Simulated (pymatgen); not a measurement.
# Two forms of Sr₃Fe₂O₅ told apart by their powder lines

Sr₃Fe₂O₅ is shown here in two structures: monoclinic C2/m with a = 20.981 Å, b = 3.549 Å, c = 3.924 Å and β = 100.8°, and orthorhombic Cmmm with a = 4.078 Å, b = 21.232 Å and c = 3.394 Å; both cells were computed by DFT. Both are simulations from the crystal structure: Cu Kα radiation (1.5418 Å), from 5° to 50°, kinematic theory, B factors of 0.7 to 1.2 Å². Only the 25 strongest lines are included.

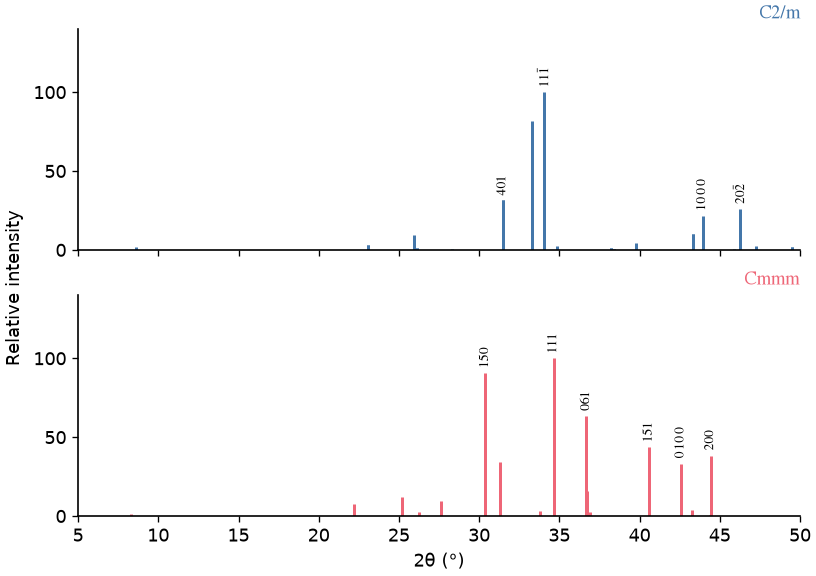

A line at 30.39° (91 %) points to Cmmm: C2/m has none within 0.6° of it. The C2/m form takes 14.4 Å³ an atom, the Cmmm form 14.7 Å³. The simulation doesn't tell which of the two is stable.

Wall times of the underlying runs (pymatgen, X-ray powder pattern, Sr3Fe2O5): 2 runs, 1.4 s each, on 1 thread of Arm Neoverse V1, shared host.
